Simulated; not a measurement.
# MgH2 (Pbcn): V_H, q = −1, part 2 of 3

Aim: the structure, spin and electronic states of V_H in MgH2 (Pbcn) with charge −1. The model is a cell of 96 host atoms with 1 H taken out.

Plane-wave PAW DFT, r2SCAN; relaxation and single points of a defect supercell at fixed charge in a uniform background.

So far: The structure; Geometry, r2SCAN.

## Step 3: Levels and charges at this geometry

Level of this step: plane-wave PAW DFT, r2SCAN; single point of a charged defect supercell on the structure relaxed with r2SCAN.

The relaxed structure is kept and the sampling changed to a 2×2×2 shifted mesh. This run also reports how far each state near the gap is spread.

The sampling is now a 2×2×2 shifted mesh.

qm1.point/input.yaml reads:

```yaml
crystal:
  checkpoint: "../qm1.relax.run"
  host: checkpoint
total_charge: -1
basis:
  ecutwfc: 500
  xc_grid: 2
hamiltonian:
  xc: r2scan
kpoints:
  mp_grid: { grid: [2, 2, 2], shift: [0.5, 0.5, 0.5] }
scf:
  occupations: { method: fermi_dirac, width: 0.01 }
  max_iter: 100
output:
  forces: true
  eigenvalues: true
  charged_corrections:
    epsilon: [4.21, 4.31, 4.31]
    static_epsilon: [11.71, 11.32, 11.39]
    defect_position: [0.636154, 0.445534, 0.540094]
  eigenstates: { localisation: true }
  populations: true
  band_densities: [{ bands: [v1, v1] }, { bands: [c1, c1] }]
  write_density: true
  write_potential: true
  volumetric_format: npy
  elf: true
checkpoint:
  read: "../qm1.relax.run"
  write: "../qm1.point.run"
  compress: false
  write_wavefunctions: false
  write_every: 100000
```

On the command line:

```
> dft run input.yaml --threads 4 --pin off --max-ram 6594MiB --backend cpu --events-out ev --progress --plain --runs-dir out
```

Numbers of over 12 decimals in the logs are rounded to 6 here.

Output:

```text
[...]
crystal.checkpoint: the structure is that of <dir>, a `relax` run, at its step 5: its result, under r2scan at a charge of -1 e; 95 atoms read, 0 with a starting moment; crystal.structure_sha256 for this input is
[...]
Crystal: 95 atoms, lattice volume = 948.572 Å³
Basis set: ecut = 500 eV, 24133 PW (Γ), exchange–correlation on 144×160×144 points (8 copies of the dense FFT grid, shifted against one another)
Bands: 287, of which v1, the nominal top of the filled ones, is band 192 counted from 1 (191 counted from 0)
Symmetry: 1 space group operations
[...]
k-points: 4 of 8 (time reversal used)
[...]
SCF iter   5: F=-62668.269721 eV  HF=-62668.269721 eV  |F-HF|=4.99e-8  |Δ(HF+E_count)|=   1.29e-6  Δρ=2.33e-6  dr2=4.63e-8  dr2_τ=1.56e-9  ethr=2.60e-11  ⟨swp⟩=15.0  Hψ=8347  notcnv=0
SCF 1 converged in 5 iterations: F = -62668.269721 eV  dr2 = 4.63e-8
[...]
SCF converged after 5 iterations
Free energy (F): -62668.269721 eV
[...]
Internal energy: -62668.269721 eV  (E = F + TS)
E sigma→0 (E₀):  -62668.269721 eV
Fermi energy:    5.556025 eV
[...]
--- Forces (eV/Å), atoms counted from 1 ---
  atom   1  Mg     0.00038432    -0.00634207     0.01772352
  atom   2  Mg    -0.00634173     0.00978726     0.00706596
  [... 4 atoms left out ...]
  atom   7  H     -0.02199485     0.01027793     0.03807713
  [... 41 atoms left out ...]
  atom  49  Mg    -0.01765091    -0.02684850    -0.05309421
  [... 12 atoms left out ...]
  atom  62  Mg    -0.01367813    -0.00450053    -0.00588985
  [... 2 atoms left out ...]
  atom  65  H      0.01449975     0.00067993    -0.07417237
  [... 3 atoms left out ...]
  atom  69  H      0.01221765    -0.02214188    -0.00898002
  [... 10 atoms left out ...]
  atom  80  H      0.01983610    -0.03020332     0.05946881
  [... 2 atoms left out ...]
  atom  83  H     -0.01914338    -0.00340315    -0.03097560
  [... 2 atoms left out ...]
  atom  86  Mg    -0.00078266     0.05060767     0.00743442
  [... 6 atoms left out ...]
  atom  93  H      0.02911589     0.03118255    -0.01472161
  [... 1 atom left out ...]
  atom  95  H     -0.01635537    -0.01502094     0.01112688
  max |Σ_I F_I| component: 5.58e-4 eV/Å
[...]
F Makov-Payne    = n/a  (the rows are of the electrons' constant alone; dft place-levels tells what screens the charge)
[...]
--- Band table (eV) ---
[...]
[... further k-points left out ...]
--- Löwdin populations: 95 sites ---
  site symbol       q [e]
     0     Mg      8.5267
     1     Mg      8.5276
  [... 4 atoms left out ...]
     6      H      1.7100
  [... 41 atoms left out ...]
    48     Mg      8.7847
  [... 12 atoms left out ...]
    61     Mg      8.9249
  [... 2 atoms left out ...]
    64      H      1.6997
  [... 3 atoms left out ...]
    68      H      1.7084
  [... 10 atoms left out ...]
    79      H      1.7175
  [... 2 atoms left out ...]
    82      H      1.7060
  [... 2 atoms left out ...]
    85     Mg      8.7356
  [... 6 atoms left out ...]
    92      H      1.7102
  [... 1 atom left out ...]
    94      H      1.7078
  spilling = 0.006877 (of n_electrons = 384.000000)
--- Band densities, each state counted as filled ---
  window                                       electrons  max residual (eV)  cut levels
  bands: [v1, v1]                               2.000000             3.4e-9           0
  bands: [c1, c1]                               2.000000             3.8e-4           0
```

It took 2.3 min on 4 threads of Arm Neoverse V1, shared host; peak memory 4.9 GiB; 9.2 min of CPU time.

Under r2SCAN at a 2×2×2 shifted mesh the largest force component on this structure is 0.07 eV/Å.

From eigenstates.tsv, first k-point; energies on the run's zero. The participation number counts the atoms that a state is spread over, of 95; bands count from 0.

```
spin  band  energy (eV)  occupation  participation  largest share on  share
both   186        1.470        2.00           48.7               H80   0.05
both   187        1.509        2.00           50.0               H46   0.04
both   188        1.552        2.00           45.2               H23   0.07
both   189        1.614        2.00           50.0               H83   0.04
both   190        1.659        2.00           46.6               H55   0.05
both   191        4.563        2.00            9.9              Mg62   0.21
both   192        6.551        0.00           92.0               H32   0.01
both   193        6.756        0.00           92.8               H33   0.01
both   194        6.961        0.00           91.9              Mg49   0.02
both   195        7.043        0.00           89.6               H41   0.02
both   196        7.128        0.00           91.5               H12   0.02
```

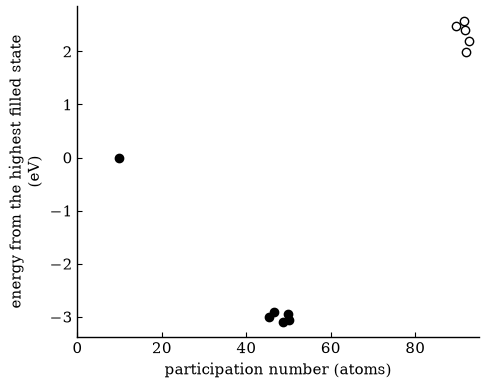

States next to the filling edge at the first k-point: energy against spread. Filled marks are occupied, open marks empty.

Under r2SCAN at the first k-point of a 2×2×2 shifted mesh, the highest filled state is spread over 10 of 95 atoms, and the lowest empty one, 1.99 eV above it, is spread over 92 of 95 atoms.

Löwdin populations of the atoms near the centre, and their excess over far atoms of the same element, which can also hold differences between inequivalent host sites (the log counts sites from 0):

```
atom  distance from the centre (Å)  electrons  excess
Mg62                          1.63      8.925   0.398
Mg49                          1.79      8.785   0.258
Mg86                          1.86      8.736   0.209
 H80                          2.53      1.717   0.010
 H83                          2.74      1.706  -0.001
 H69                          2.74      1.708   0.001
 H93                          2.76      1.710   0.003
 H65                          2.79      1.700  -0.008
```

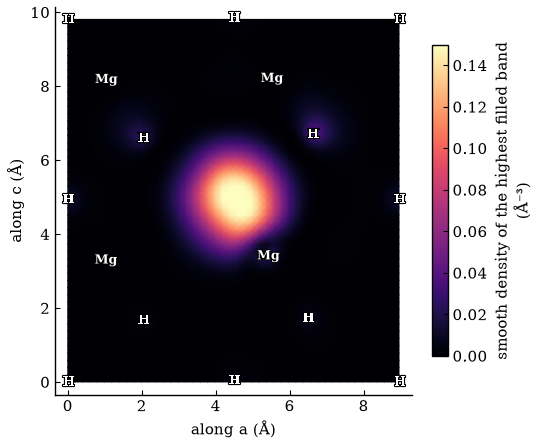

Smooth density of the highest filled band in the ac plane at fractional y = 0.445, through the centre, with atoms of Mg and H within 0.45 Å of it.

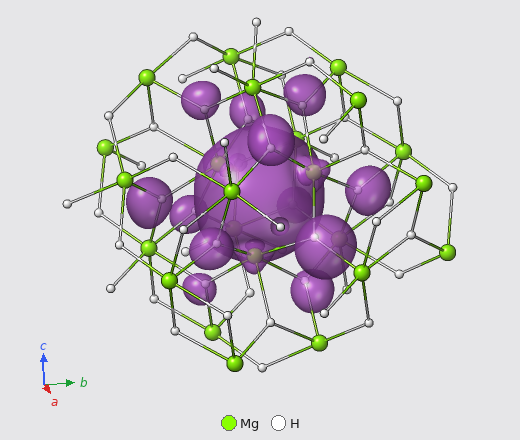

Surface of smooth density of the highest filled band = 0.0082 Å⁻³, which holds about 70 % of the integral of its size. Atoms within 5.5 Å of the centre are drawn.

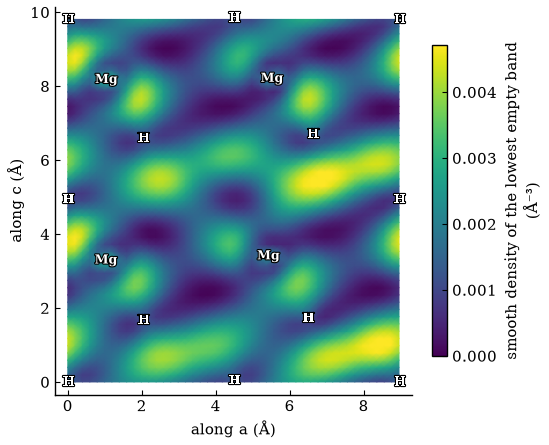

Smooth density of the lowest empty band in the ac plane at fractional y = 0.445, through the centre, with atoms of Mg and H within 0.45 Å of it.

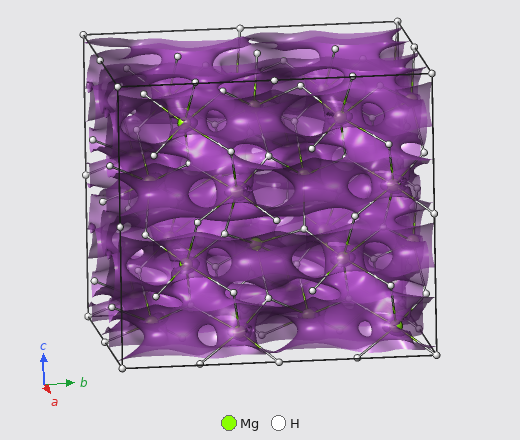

Surface of smooth density of the lowest empty band = 0.0021 Å⁻³, which holds about 70 % of the integral of its size. Bonds to atoms that aren't drawn are left out.

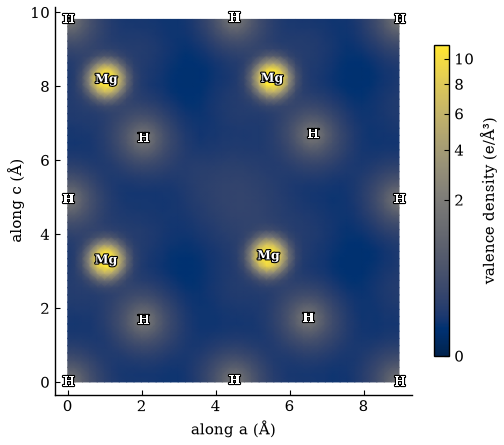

Valence density in the ac plane at fractional y = 0.445, through the centre, with atoms of Mg and H within 0.45 Å of it. It is the smooth field of the valence electrons, not physical close to the nuclei. The colour scale is stretched toward low values.

## Step 4: A variation

The first relaxation is repeated from another random start, with a change in its input.

qm1.try0/input.yaml reads:

```yaml
crystal:
  lattice:
    - [4.47819636, 0.0, 0.0]
    - [0.0, 5.4013991, 0.0]
    - [0.0, 0.0, 4.90197395]
  atoms:
    - { symbol: Mg, position: [0.5, 0.83404754, 0.75] }
    - { symbol: Mg, position: [0.0, 0.66595246, 0.25] }
    - { symbol: Mg, position: [0.5, 0.16595246, 0.25] }
    - { symbol: Mg, position: [0.0, 0.33404754, 0.75] }
    - { symbol: H, position: [0.72799435, 0.89007645, 0.41977798] }
    - { symbol: H, position: [0.22799435, 0.60992355, 0.58022202] }
    - { symbol: H, position: [0.77200565, 0.60992355, 0.91977798] }
    - { symbol: H, position: [0.27200565, 0.89007645, 0.08022202] }
    - { symbol: H, position: [0.72799435, 0.10992355, 0.91977798] }
    - { symbol: H, position: [0.22799435, 0.39007645, 0.08022202] }
    - { symbol: H, position: [0.77200565, 0.39007645, 0.41977798] }
    - { symbol: H, position: [0.27200565, 0.10992355, 0.58022202] }
  supercell: [2, 2, 2]
  defects: [{ vacancy: 67 }]
total_charge: -1
basis:
  ecutwfc: 500
  xc_grid: 2
hamiltonian:
  xc: r2scan
kpoints:
  mp_grid: { grid: [1, 1, 1] }
scf:
  occupations: { method: fixed }
  max_iter: 100
output:
  forces: true
  charged_corrections:
    epsilon: [4.21, 4.31, 4.31]
    static_epsilon: [11.71, 11.32, 11.39]
    defect_position: [0.636154, 0.445534, 0.540094]
relax:
  f_tol: 0.02
  max_steps: 40
  random_displacement: { amplitude: 0.03, seed: 8875 }
magnetization:
  spin_polarized: true
  initial_magnetization: 2
  spin_locking: { lock_magnetization: hard }
```

Output:

```text
[...]
Warning: This run holds its total moment fixed (magnetization.spin_locking.lock_magnetization: hard) and mixes its density by anderson or broyden (scf.mixing.algorithm, typed or taken by auto). [...]
[...]
Crystal: 95 atoms, lattice volume = 948.572 Å³
Basis set: ecut = 500 eV, 24133 PW (Γ), exchange–correlation on 144×160×144 points (8 copies of the dense FFT grid, shifted against one another)
Bands: 288, of which v1, the nominal top of the filled ones, is band 192 counted from 1 (191 counted from 0)
Symmetry: 1 space group operations
k-points: 1
[...]
Starting moments: Σ|m| = 2 μB on 95 of 95 sites
[...]
SCF iter   1: F=—  HF=-62675.274939 eV  |F-HF|=—  |Δ(HF+E_count)|=         —  Δρ=4.14e-2 (↑4.10e-2 ↓4.14e-2)  dr2=5.84e1  dr2_τ=8.97e-2  dr2_m=7.51e-2  M=2.000 μB ∫|m|=2.016 μB  β_m=1.20  ethr=3.10e-3  ⟨swp⟩=5.0  Hψ=1612  notcnv=0  defer=178
[...]
spin=Collinear: Resta preconditioning applied to the charge; magnetization (m = ρ↑ − ρ↓) channel mixes plain (no charge-response kernel on spin).
SCF iter   2: F=—  HF=-62671.265281 eV  |F-HF|=—  |Δ(HF+E_count)|=    4.01e0  Δρ=2.94e-2 (↑2.88e-2 ↓2.94e-2)  dr2=3.03e1  dr2_τ=9.76e-2  dr2_m=2.41e-3  M=2.000 μB ∫|m|=2.097 μB  β_m=1.20  ethr=3.10e-3  ⟨swp⟩=2.0  Hψ=610  notcnv=0  defer=176  κ⁻¹=1.0e0(r=1)
[...]
SCF iter  11: F=-62665.682567 eV  HF=-62665.682568 eV  |F-HF|=1.34e-7  |Δ(HF+E_count)|=   1.72e-6  Δρ=3.92e-6 (↑3.92e-6 ↓3.63e-6)  dr2=5.18e-7  dr2_τ=3.58e-9  dr2_m=1.24e-8  M=2.000 μB ∫|m|=2.125 μB  ethr=6.31e-10  ⟨swp⟩=3.5  Hψ=1046  notcnv=0
SCF 1 converged in 11 iterations: F = -62665.682567 eV  dr2 = 5.18e-7
[...]
relax step   1: F+E_penalty+E_count = -62665.68256750 eV  Δ(F+E_penalty+E_count) = +0.000e0 eV  max|allowed force component| = 2.594e-1 eV/Å  Δτ_max = 0.0000 Å  (11 SCF iters, dr2 threshold 1.00e-5 eV, accepted)
[...]
relax step   2: F+E_penalty+E_count = -62665.75655602 eV  Δ(F+E_penalty+E_count) = -7.399e-2 eV  max|allowed force component| = 2.296e-1 eV/Å  Δτ_max = 0.1072 Å  (9 SCF iters, dr2 threshold 4.21e-6 eV, accepted)
[...]
relax step   4: F+E_penalty+E_count = -62665.89201514 eV  Δ(F+E_penalty+E_count) = -2.101e-7 eV  max|allowed force component| = 1.423e-2 eV/Å  Δτ_max = 0.0000 Å  (4 SCF iters, accepted)
NSCF: frozen V_eff on 1 k-points
the search or the solves at the SCF's close seem to have found levels that the self-consistency loop had missed (the run counts 1). By its estimate they hold under 1e-12 electrons; where the run keeps them, the occupations were computed again with them
[...]
SCF 5 converged in 2 iterations: F = -62665.892015 eV  dr2 = 6.15e-9
[...]
SCF converged after 2 iterations
Stability not checked: this state was not tested for a lower state beside it, because the mixer in use, unlike msr1, does not test its closes by its own steps (another_mixer; see scf.mixing.algorithm and scf.lower_state_search)
Magnetization: 2.0000 μB (193.0000 up, 191.0000 down)
Absolute magnetization: 2.1242 μB (∫|ρ↑−ρ↓|, with the PAW one-centre terms)
[...]
Per-site moments (μB) at R_I (Å): [(0.0027348, 0.785606), (0.00236828, 0.786848), (0.00191429, 0.785424), [... 92 left out ...]
Free energy (F): -62665.892015 eV
[...]
Internal energy: -62665.892015 eV  (E = F + TS)
E sigma→0 (E₀):  -62665.892015 eV
Fermi energy:    6.007111 (↑ 6.229379, ↓ 1.892971) eV
[...]
--- Forces (eV/Å), atoms counted from 1 ---
  atom   1  Mg    -0.00871031    -0.00866745    -0.00122845
  atom   2  Mg     0.00402862    -0.00552066     0.00198187
  [... 4 atoms left out ...]
  atom   7  H      0.00013024     0.00016817     0.01030265
  [... 41 atoms left out ...]
  atom  49  Mg     0.00996511    -0.00402605    -0.00785191
  [... 12 atoms left out ...]
  atom  62  Mg    -0.00468861    -0.00834402     0.00267573
  [... 2 atoms left out ...]
  atom  65  H     -0.00678820    -0.00067937     0.00162863
  [... 3 atoms left out ...]
  atom  69  H     -0.00115130     0.00552544     0.00308830
  [... 10 atoms left out ...]
  atom  80  H     -0.00196424    -0.00381471     0.00206801
  [... 2 atoms left out ...]
  atom  83  H     -0.00328910     0.00021315     0.00548422
  [... 2 atoms left out ...]
  atom  86  Mg     0.00895826     0.01294616     0.00041990
[...]
atom  93  H      0.00276379    -0.00714707    -0.00140710
  [... 1 atom left out ...]
  atom  95  H      0.00000928    -0.00305330    -0.00670367
  max |Σ_I F_I| component: 4.17e-4 eV/Å
[...]
--- Band table (eV) ---
[...]
--- Relaxed structure (4 steps of the walk, 4 accepted, 0 SCFs on fresh bases) ---
  F+E_penalty+E_count = -62665.89201514 eV   max|allowed force component| = 1.423e-2 eV/Å
  atoms:
    - { symbol: Mg, position: [0.249844, 0.417085, 0.374849] }
    - { symbol: Mg, position: [-0.000277, 0.332686, 0.125074] }
[...]
- { symbol: H, position: [0.386397, 0.305498, 0.458851] }
[...]
- { symbol: Mg, position: [0.749838, 0.416124, 0.374362] }
[...]
- { symbol: Mg, position: [0.501623, 0.335238, 0.624402] }
[...]
- { symbol: H, position: [0.863343, 0.445444, 0.709373] }
[...]
- { symbol: H, position: [0.615315, 0.196534, 0.539883] }
    [... 10 atoms left out ...]
    - { symbol: H, position: [0.860385, 0.554867, 0.460049] }
    [... 2 atoms left out ...]
    - { symbol: H, position: [0.636239, 0.554253, 0.290569] }
    [... 2 atoms left out ...]
    - { symbol: Mg, position: [0.751106, 0.585469, 0.626943] }
    [... 6 atoms left out ...]
    - { symbol: H, position: [0.613022, 0.694227, 0.541559] }
    [... 1 atom left out ...]
    - { symbol: H, position: [0.635394, 0.555414, 0.790238] }
```

Wall time 2.3 min (4 threads); peak memory 2.1 GiB.

The change under test: higher spin. Keys that steer the run, such as step limits, occupations and the start, can differ too, as the input shows.

Step by step:

```
step  energy less that of the first step (eV)  largest force component (eV/Å)
   1                                   0.0000                          0.2594
   2                                  -0.0740                          0.2296
   3                                  -0.2094                          0.0142
   4                                  -0.2094                          0.0142
```

The atoms that moved most (Å, from the sites as typed, ahead of the random displacement):

```
atom      dx      dy      dz  length
Mg86   0.011   0.027   0.019   0.035
 H80  -0.032  -0.001   0.002   0.032
Mg62   0.015   0.024  -0.006   0.029
 H23   0.012   0.005  -0.016   0.021
 H69   0.013   0.016  -0.002   0.020
 H93  -0.008  -0.009   0.014   0.019
 H55   0.009  -0.004  -0.015   0.018
Mg75   0.005  -0.013   0.008   0.016
```

With the change (higher spin) the relaxation ends 1.067 eV above the first.

The relaxation ends 2.2 meV an atom lower than the displaced start, with a largest force component of 0.014 eV/Å.

[end of part 2 of 3]

[Logs are printed without paths, hosts, clocks, repeated set-up lines and the standing remarks that a program may print on its own settings, such as how far it seeks lower states.]

[Hosts, paths, dates, database ids (printed as entryN), source tags and the programs' standing remarks are cut or masked in the printed files.]

[A defect's name tells the site on which it was built; relaxed atoms can leave that site.]

[For some hosts the program warned that the k-mesh of the response run may be too coarse for force constants and the static dielectric constant; such warnings are not shown here.]
